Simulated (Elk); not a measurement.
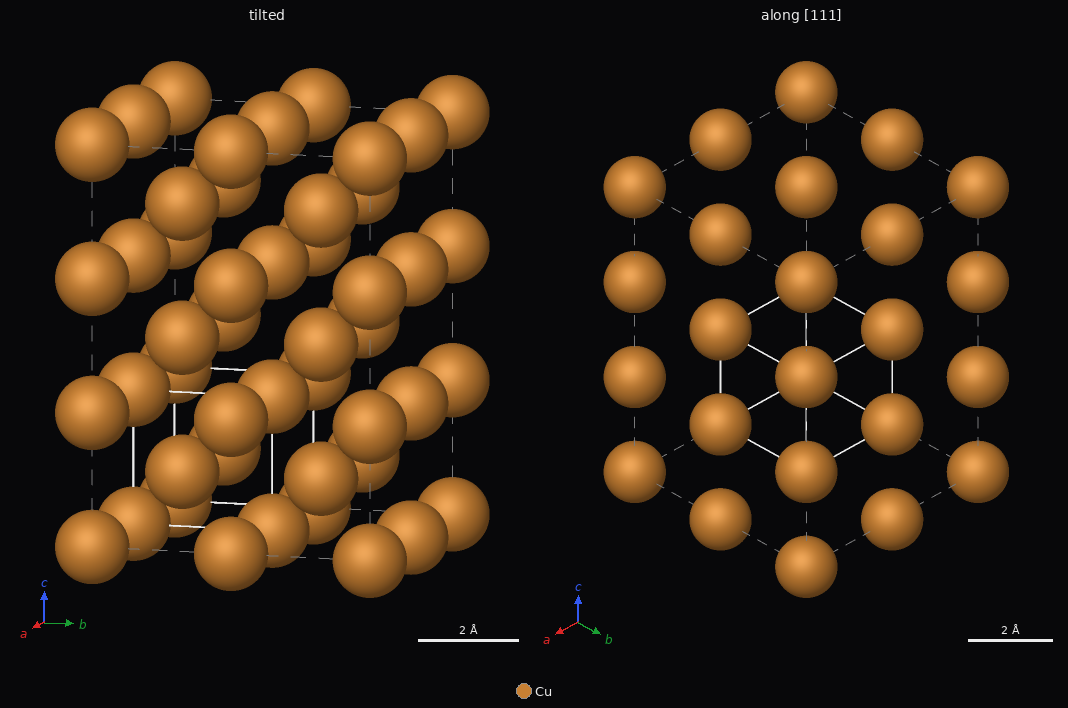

This spheres-only model is shown slightly off an axis and along [111]. The drawing covers 2×2×3 cells, and the solid lines enclose one conventional unit cell. Cell: a = 2.901 Å, b = 2.901 Å, c = 2.724 Å, α = 90.00°, β = 90.00°, γ = 90.00°.

The element is copper. The lattice is body-centred tetragonal and the space group I4/mmm (No. 139). The cell holds two atoms.

Its origin is a structure listed in the Materials Project. Earlier steps of the study may have refined or changed the cell and positions. A calculation with Elk used it as input.

Timing: the Elk run behind this took 35 s (wall time) on one thread (processor not recorded). Launch command: `OMP_NUM_THREADS=1 elk`.
